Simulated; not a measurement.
# Electron bands of MoS₂, by element

MoS₂ (space group R3m, No. 160), a = 3.160 Å and c = 18.450 Å. An LDA calculation by the program (a plane-wave cutoff of 420 eV and 10 × 10 × 10 k-points). The size of the dots shows how much of each state lies on each element, as shares of the weight projected on atoms.

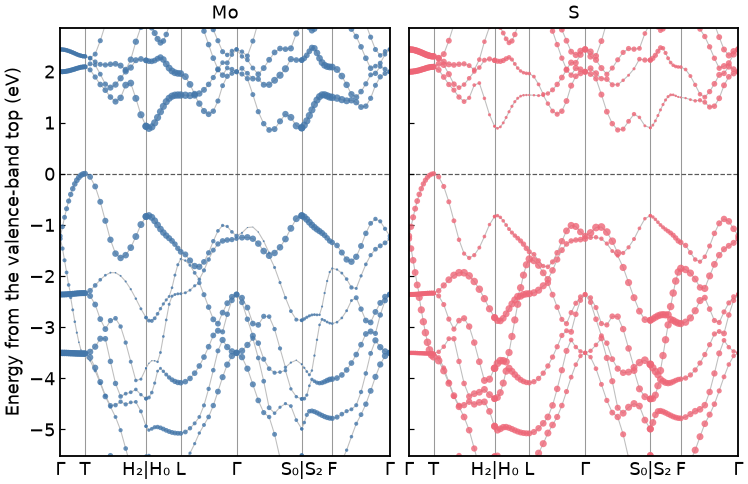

At the valence-band top, at T, 57 % of the weight lies on Mo and 43 % on S. At the conduction-band bottom, between S₀ and Γ (about 50 % of the way from S₀), 54 % of the weight lies on Mo and 46 % on S. On the lines shown, the highest filled state is at T, the lowest empty one between S₀ and Γ (about 50 % of the way from S₀). That makes an indirect gap of 0.85 eV. Vertical transitions start at 1.71 eV, between H₀ and L (about 8 % of the way from H₀). Gaps from LDA tend to fall short of measured ones, often by a third or more. The run leaves out spin–orbit coupling, which splits some of these bands by up to a few tenths of an eV.

Measured cost: 36 s on 2 threads of Arm Neoverse V1, shared host (SCF, bands and DOS, LDA, MoS2, 3 atoms, k-mesh 10×10×10, cutoff 420 eV, dense mesh 18×18×18).
